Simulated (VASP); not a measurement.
# ZnCu2SnSe4: formation energy of Te on the Se site, part 3 of 5

Aim: the formation energy and local structure of Te on the Se site in ZnCu2SnSe4. The start is a computed cell from the Materials Project.

VASP 6.6.1, plane waves and PAW; the level of theory is named at each step.

So far. Step 3 (Relax the host again, on a new basis): The start already met the threshold, so nothing moved. Step 4 (The supercell without the defect): The host is treated as a metal, as its relaxation found a gap under 0.3 eV or none, and only the neutral defect is run.

## 5. Reference Te

This step: PBEsol; plane waves and PAW (Te) (VASP 6.6.1).

System of this step: Te. The structure is trigonal, space group P3_121 (No. 152). The conventional cell has a = 4.601 Å, b = 4.601 Å, c = 5.900 Å, α = 90.00°, β = 90.00°, γ = 120.00°. Nearest to Te lie 2 Te at 2.84 Å.

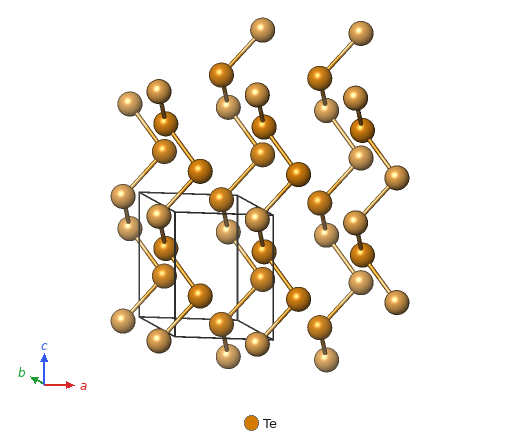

The cell of this step (tellurium orange). 2×1×2 cells are drawn. Some periodic images of atoms are drawn too.

The reference for Te is its crystal, relaxed at the cutoff of the large cell.

Contents of INCAR:

```
SYSTEM = Te
PREC = Normal
ENCUT = 300
EDIFF = 1E-05
NELM = 120
ISMEAR = 0
SIGMA = 0.1
LREAL = Auto
ALGO = Fast
GGA = PS
NBANDS = 15
LORBIT = 11
LWAVE = .FALSE.
LCHARG = .FALSE.
KPAR = 4
LASPH = .TRUE.
IBRION = 2
NSW = 25
ISIF = 3
EDIFFG = -0.02
POTIM = 0.4
```

Contents of POSCAR:

```
Te
1.0
    4.6013525159      0.0000000000      0.0000000000
   -2.3006762580      3.9848881706      0.0000000000
    0.0000000000      0.0000000000      5.9000620010
Te
3
Direct
    0.2566971700      0.0000000000      0.3333333300
    0.0000000000      0.2566971700      0.6666666700
    0.7433028300      0.7433028300      0.0000000000
```

Contents of KPOINTS:

```
Automatic mesh
0
Gamma
7 7 5
0 0 0
```

Potentials, in the order of the species: Te (PBE family, release 64).

Started as:

```
mpirun -np 4 vasp_std
```

Output:

```text
[banner, memory and clock lines left out]
running    4 mpi-ranks, on    1 nodes
 distrk:  each k-point on    1 cores,    4 groups
 distr:  one band on    1 cores,    1 groups

 POSCAR found type information on POSCAR Te
 POSCAR found :  1 types and       3 ions
|                                                                             |
|               ----> ADVICE to this user running VASP <----                  |
|                                                                             |
|     You have a (more or less) 'small supercell' and for smaller cells       |
|     it is recommended to use the reciprocal-space projection scheme!        |
|     The real-space optimization is not efficient for small cells and it     |
|     is also less accurate ...                                               |
|     Therefore, set LREAL=.FALSE. in the INCAR file.                         |
|                                                                             |

 [... a notice as in an earlier step ...]

 LDA part: xc-table for (Slater+PW92), standard interpolation
 POSCAR, INCAR and KPOINTS ok, starting setup
 FFT: planning ... GRIDC
 FFT: planning ... GRID_SOFT
 FFT: planning ... GRID
 WAVECAR not read
 entering main loop
       N       E                     dE             d eps       ncg     rms          rms(c)
DAV:   1     0.541769091529E+02    0.54177E+02   -0.46638E+03   960   0.608E+02
DAV:   2    -0.709338431919E+01   -0.61270E+02   -0.58588E+02  1304   0.118E+02
DAV:   3    -0.104439613334E+02   -0.33506E+01   -0.33413E+01  1156   0.318E+01
DAV:   4    -0.105103085331E+02   -0.66347E-01   -0.66344E-01  1499   0.523E+00
DAV:   5    -0.105106299418E+02   -0.32141E-03   -0.32141E-03  1191   0.303E-01    0.118E+01
RMM:   6    -0.104773049745E+02    0.33325E-01   -0.19161E-02   960   0.711E-01    0.730E+00
RMM:   7    -0.104652849251E+02    0.12020E-01   -0.41490E-02   960   0.119E+00    0.207E-01
RMM:   8    -0.104647493390E+02    0.53559E-03   -0.64893E-03   960   0.555E-01    0.604E-02
RMM:   9    -0.104648116612E+02   -0.62322E-04   -0.83270E-04   975   0.239E-01    0.555E-02
RMM:  10    -0.104648131343E+02   -0.14732E-05   -0.13231E-04   959   0.974E-02    0.169E-02
RMM:  11    -0.104648176807E+02   -0.45463E-05   -0.43498E-05   810   0.514E-02
   1 F= -.10464818E+02 E0= -.10464818E+02  d E =-.104648E+02
 curvature:   0.00 expect dE= 0.000E+00 dE for cont linesearch  0.000E+00
 trial: gam= 0.00000 g(F)=  0.387E-02 g(S)=  0.431E-01 ort = 0.000E+00 (trialstep = 0.100E+01)
 search vector abs. value=  0.469E-01
 bond charge predicted
       N       E                     dE             d eps       ncg     rms          rms(c)
DAV:   1    -0.105658113167E+02   -0.10100E+00   -0.17042E+00   988   0.586E+00    0.136E+00
RMM:   2    -0.105151881808E+02    0.50623E-01   -0.64426E-02   960   0.141E+00    0.697E-01
RMM:   3    -0.104931702813E+02    0.22018E-01   -0.55061E-02   960   0.110E+00    0.505E-01
RMM:   4    -0.104934972859E+02   -0.32700E-03   -0.45719E-03   960   0.428E-01    0.508E-01
RMM:   5    -0.104935606773E+02   -0.63391E-04   -0.59602E-04   961   0.165E-01    0.519E-01
RMM:   6    -0.104939019592E+02   -0.34128E-03   -0.13318E-03   964   0.171E-01    0.681E-01
RMM:   7    -0.105055808744E+02   -0.11679E-01   -0.46052E-02  1330   0.942E-01    0.244E+00
RMM:   8    -0.104962151499E+02    0.93657E-02   -0.93069E-03  1201   0.456E-01    0.134E+00
RMM:   9    -0.104935204230E+02    0.26947E-02   -0.53877E-03  1117   0.319E-01    0.335E-01
RMM:  10    -0.104935483073E+02   -0.27884E-04   -0.17793E-04   954   0.832E-02    0.289E-01
RMM:  11    -0.104934607097E+02    0.87598E-04   -0.17421E-04   960   0.623E-02    0.135E-01
RMM:  12    -0.104934501682E+02    0.10542E-04   -0.14305E-04   960   0.564E-02    0.289E-02
RMM:  13    -0.104934490849E+02    0.10832E-05   -0.13039E-05   616   0.259E-02
   2 F= -.10493449E+02 E0= -.10493449E+02  d E =-.286314E-01
[... from here on, the cycles between the ionic steps are left out ...]
   3 F= -.10494497E+02 E0= -.10494497E+02  d E =-.296790E-01
   4 F= -.10521514E+02 E0= -.10521514E+02  d E =-.270170E-01
   5 F= -.10560655E+02 E0= -.10560654E+02  d E =-.661581E-01
   6 F= -.10548280E+02 E0= -.10548271E+02  d E =-.537828E-01
   7 F= -.10570605E+02 E0= -.10570602E+02  d E =-.761078E-01
   8 F= -.10567846E+02 E0= -.10567844E+02  d E =0.275834E-02
   9 F= -.10577491E+02 E0= -.10577488E+02  d E =-.688622E-02
  10 F= -.10577494E+02 E0= -.10577491E+02  d E =-.688929E-02
  11 F= -.10575819E+02 E0= -.10575817E+02  d E =-.521452E-02
  12 F= -.10577494E+02 E0= -.10577491E+02  d E =-.688904E-02
  13 F= -.10578020E+02 E0= -.10578017E+02  d E =-.526448E-03
 ZBRENT: can't locate minimum, use default step
 trial-energy change:   -0.000526  1 .order   -0.000524   -0.000575   -0.000473
 step:   5.9016(harm=  8.2988)  dis= 0.01269  next Energy=   -10.579112 (dE=-0.162E-02)
 bond charge predicted
       N       E                     dE             d eps       ncg     rms          rms(c)
DAV:   1    -0.105792846876E+02   -0.12629E-02   -0.13966E-01   960   0.193E+00    0.182E-01
RMM:   2    -0.105791737367E+02    0.11095E-03   -0.50907E-03   960   0.447E-01    0.836E-02
RMM:   3    -0.105789325333E+02    0.24120E-03   -0.75786E-04   960   0.188E-01    0.519E-02
RMM:   4    -0.105789145692E+02    0.17964E-04   -0.15112E-04   960   0.844E-02    0.453E-02
RMM:   5    -0.105789160424E+02   -0.14732E-05   -0.22453E-05   699   0.360E-02
  14 F= -.10578916E+02 E0= -.10578909E+02  d E =-.142249E-02
 curvature:  -3.60 expect dE=-0.849E-04 dE for cont linesearch -0.513E-04
 trial: gam=-0.13672 g(F)=  0.174E-04 g(S)=  0.621E-05 ort = 0.742E-04 (trialstep = 0.236E+01)
 search vector abs. value=  0.105E-04
 reached required accuracy - stopping structural energy minimisation
```

Run time: 21 s. Hardware: 4 MPI ranks of Intel Xeon 6975P-C (Granite Rapids), shared host; peak memory 0.64 GiB; 72 s of CPU time.

Parts of OUTCAR (step 5):

```text
   k-points           NKPTS =     32   k-points in BZ     NKDIM =     32   number of bands    NBANDS=     15

   ENCUT  =  300.0 eV  22.05 Ry    4.70 a.u.   6.50  6.50  8.33*2*pi/ulx,y,z

   NELECT =      18.0000    total number of electrons

 E-fermi :   6.6032

 k-point     1 :       0.0000    0.0000    0.0000
  band No.  band energies     occupation
    ...
      5       3.9313      2.00000
      6       3.9313      2.00000
      7       4.7553      2.00000
      8       4.7553      2.00000
      9       5.4087      2.00000
     10       7.5385      0.00000
     11       7.5385      0.00000
     12       8.2060      0.00000
     13      11.3438      0.00000
     14      11.3439      0.00000
    ...

  Total        0.0002390      0.0002390      0.0219758     -0.0000000      0.0000000      0.0000000
  in kB        0.0039758      0.0039758      0.3655335     -0.0000000      0.0000000      0.0000000
  external PRESSURE =       0.1244950 kB  Pullay stress =       0.0000000 kB

 POSITION                                       TOTAL-FORCE (eV/Angst)
 -----------------------------------------------------------------------------------
      1.22782      0.00000      1.98243         0.012249      0.000000      0.000000
      3.71062      1.06333      3.96487        -0.006125      0.010608     -0.000000
      1.54835      2.68182      0.00000        -0.006125     -0.010608     -0.000000
 -----------------------------------------------------------------------------------
    total drift:                                0.000006      0.000002      0.000000

  FREE ENERGIE OF THE ION-ELECTRON SYSTEM (eV)
  ---------------------------------------------------
  free  energy   TOTEN  =       -10.5789160424 eV

  energy  without entropy=      -10.5789010753  energy(sigma->0) =      -10.57890856

[... 1 part as in an earlier step ...]

[... 15 further parts left out ...]
```

CONTCAR:

```
Te
   1.00000000000000
     4.3245278385285779    0.0000000000034506    0.0000000000000001
    -2.1622639193082924    3.7451509675888421   -0.0000000000000000
     0.0000000000000000   -0.0000000000000000    5.9472981580449238
  Te
     3
Direct
     0.2839209161879583    0.0000000000000021    0.3333333300000021
     0.9999999999999987    0.2839209161879515    0.6666666699999979
     0.7160790838120430    0.7160790838120462    0.0000000000000000
```

After so large a change of volume the plane waves of the start cell no longer fit, so the final stress carries a basis-set error. The run keeps the 6 symmetry operations of its start, so it cannot find a distortion of lower symmetry.

Relaxation path:

```tsv
step	energy less that of the first step (eV)	largest force (eV/Å)	pressure (GPa)	volume (Å³)
1	0.0000	0.1829	-1.55	108.18
2	-0.0286	0.3854	0.01	103.86
3	-0.0297	0.4318	0.44	102.87
4	-0.0567	0.3561	0.41	101.28
5	-0.0958	0.2151	0.62	97.89
6	-0.0835	0.0287	2.24	91.19
7	-0.1058	0.1481	1.03	95.30
8	-0.1030	0.0505	-1.32	98.98
9	-0.1127	0.0521	-0.10	96.96
10	-0.1127	0.0541	-0.12	96.93
11	-0.1110	0.1009	0.46	96.12
12	-0.1127	0.0569	-0.04	96.88
13	-0.1132	0.0470	-0.03	96.74
14	-0.1141	0.0122	0.01	96.32
```

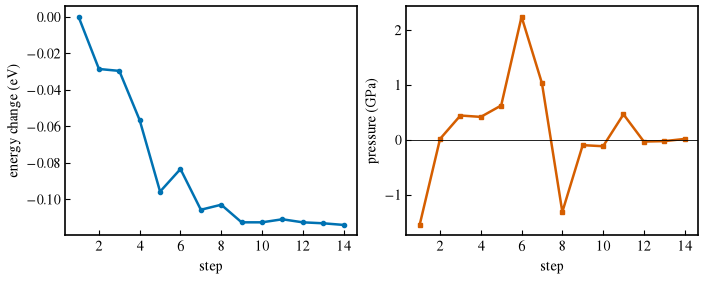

Energy and pressure along the relaxation.

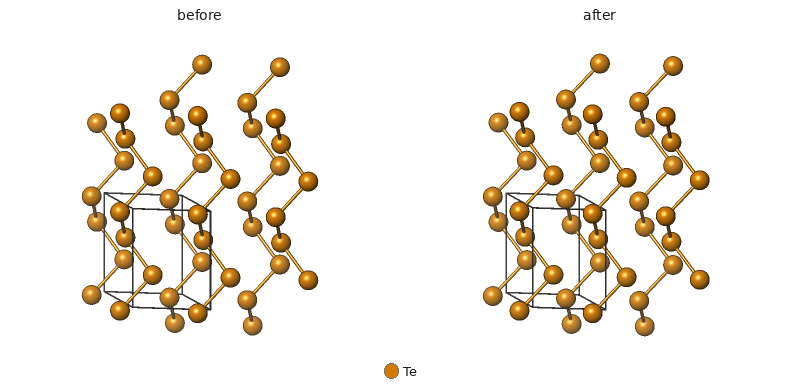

Before and after, at one scale.

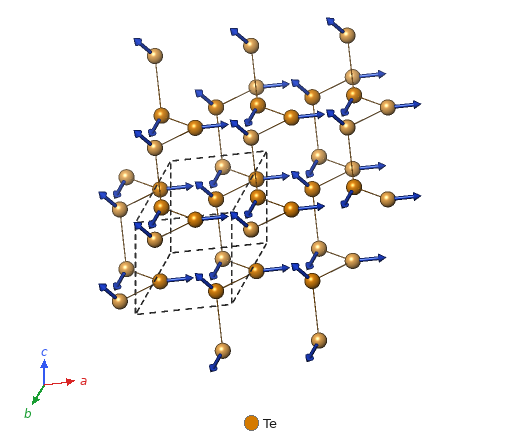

Displacements in the relaxation, exaggerated, measured against the changing cell; the longest in the cell stands for 0.12 Å. 2×1×2 cells are drawn. Some periodic images of atoms are drawn too.

```tsv
conventional cell, symmetrised	before	after	change
a (Å)	4.601	4.325	-6.0 %
b (Å)	4.601	4.325	-6.0 %
c (Å)	5.900	5.947	+0.8 %
volume (Å³/atom)	36.06	32.11	-11.0 %
```

The atoms that moved most (Å, as changes of fractional coordinates times the final cell):

```tsv
atom	dx	dy	dz	length
Te2	-0.059	0.102	0.000	0.118
Te3	-0.059	-0.102	0.000	0.118
Te1	0.118	0.000	0.000	0.118
```

The relaxed structure:

```cif
data_structure
_symmetry_space_group_name_H-M 'P 1'
_symmetry_Int_Tables_number 1
_cell_length_a 4.3245
_cell_length_b 4.3245
_cell_length_c 5.9473
_cell_angle_alpha 90.000
_cell_angle_beta 90.000
_cell_angle_gamma 120.000
_cell_volume 96.32
loop_
_atom_site_label
_atom_site_type_symbol
_atom_site_fract_x
_atom_site_fract_y
_atom_site_fract_z
_atom_site_occupancy
Te1 Te 0.28392 0.00000 0.33333 1
Te2 Te 0.00000 0.28392 0.66667 1
Te3 Te 0.71608 0.71608 0.00000 1
```

Numbers from this step:

```yaml
electronic_cycles: 100
electrons: 18
free_energy_toten: -10.58 eV
fermi_energy: 6.603 eV
gap_on_the_k_mesh: 0.4481 eV
least_direct_gap_on_the_k_mesh: 0.6182 eV
```

The run ended after 14 ionic steps, 0.114 eV below its first step, once forces and stress met EDIFFG = -0.02.

Energy at zero smearing: -10.57891 eV.

(Part 3 of 5 ends here.)

[Lines on the potential files, build, host, timing and source positions are cut from VASP's logs without a mark.]

[Logs are printed without paths, hosts, clocks, repeated set-up lines and the standing remarks that a program may print on its own settings, such as how far it seeks lower states.]

[Hosts, paths, dates, database ids (printed as entryN), source tags and the programs' standing remarks are cut or masked in the printed files.]

[Runs that stopped without an error message from VASP are left out.]

[In band tables of VASP the shares of atoms and orbitals are scaled to a sum of 1 inside the atoms' spheres.]
